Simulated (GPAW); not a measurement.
# F K edge of KF (Pm-3m): cell size and cost

How large a supercell does the F K edge of KF (Pm-3m) need, and what does it cost? The absorber has 8 K at 2.82 Å (cubic, site symmetry m-3m).

The runs were made apart and are set side by side; the one with the holes farthest apart serves as the reference. All curves get a further Gaussian of 1.5 eV full width, so that line shapes and meshes matter less.

**1. Cost and result by level**

| run | hole distance (Å) | k mesh | core time | raw zero (eV) | zero less the added terms (eV) | r.m.s. from the reference after the best shift (%) |
| --- | --- | --- | --- | --- | --- | --- |
| GPAW LDA, 8 atoms | 5.6 | 5×5×5 | 3.5 min | 689.1 | 679.2 | 13 |
| GPAW LDA, 16 atoms | 6.5 | 4×4×4 | 8.5 min | 689.5 | 679.6 | - |

Times are from shared hosts. The zero: total-energy differences plus the lowest empty eigenvalue of the charged cell, less 9.9 eV, the free-atom term for the hole's spin; LDA puts this hole about 5 eV below PBE, itself good to a few eV.

```tsv
E (eV)	GPAW LDA, 8 atoms	GPAW LDA, 16 atoms
-2.0	0.00	0.00
-0.5	0.01	0.01
1.0	0.23	0.31
2.5	1.55	2.29
4.0	2.30	2.26
5.5	1.68	1.13
7.0	1.05	0.77
8.5	0.44	0.32
10.0	0.45	0.40
11.5	0.81	0.73
13.0	0.76	0.73
14.5	0.82	0.84
16.0	0.90	0.87
17.5	0.95	0.96
19.0	1.15	1.43
20.5	1.77	1.89
22.0	2.02	1.55
23.5	1.42	0.92
25.0	0.89	0.69
26.5	0.74	0.71
28.0	0.62	0.69
```

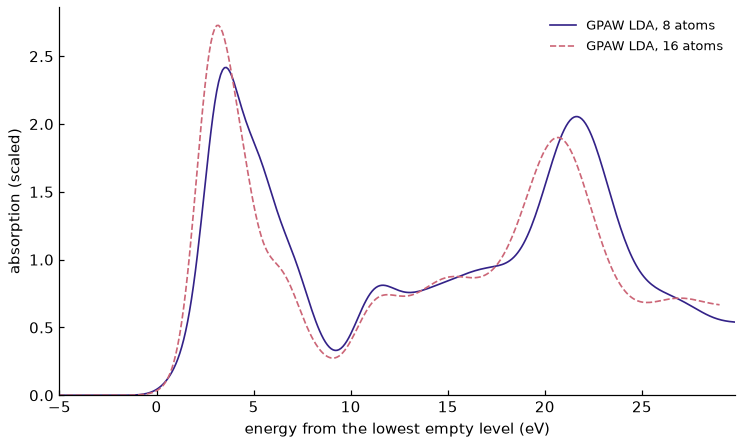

The spectra after the common broadening.

**2. Reading**

The smallest cell differs from the reference by 13 % r.m.s. after a shift of 0.6 eV at 0.41 of its cost, so it gives the main features but not their heights. Its highest intensity below 16 eV lies at 3.6 eV against 3.2 eV. Whether the reference itself is converged wasn't tested.

 Lifetime broadening is put in by hand, and intensities beyond about 20 eV depend on it. Meshes are coarse enough for small ripples in KF (Pm-3m) and KF (Pm-3m). Some cells keep the holes under 6.5 Å apart, so shapes are probably not fully converged. The structures are entries of the Materials Project (computed), used as given.

Measured cost of this study's runs, whether or not they are used above (GPAW, LDA, KF, cutoff 500 eV), on shared hosts:

| run | atoms | k-mesh | spectrum's k-mesh | empty bands | core hole | hardware | wall time |
| --- | --- | --- | --- | --- | --- | --- | --- |
| SCF | 2 | 8×8×8 | – | – | – | 4 MPI ranks of Intel Xeon 6975P-C (Granite Rapids) | 4.2 s |
| SCF | 16 | 3×3×3 | – | – | – | 4 MPI ranks of Intel Xeon 6975P-C (Granite Rapids) | 20 s |
| core-level spectrum | 16 | 3×3×3 | 4×4×4 | 167 | FCH | 4 MPI ranks of Intel Xeon 6975P-C (Granite Rapids) | 2.1 min |
| SCF | 2 | 8×8×8 | – | – | – | 4 MPI ranks of Arm Neoverse V2 | 4.1 s |
| SCF | 8 | 4×4×4 | – | – | – | 4 MPI ranks of Arm Neoverse V2 | 21 s |
| core-level spectrum | 8 | 4×4×4 | 5×5×5 | 85 | FCH | 4 MPI ranks of Arm Neoverse V2 | 52 s |

[Logs are printed without paths, hosts, clocks, repeated set-up lines and the standing remarks that a program may print on its own settings, such as how far it seeks lower states.]

[Hosts, paths, dates, database ids (printed as entryN), source tags and the programs' standing remarks are cut or masked in the printed files.]
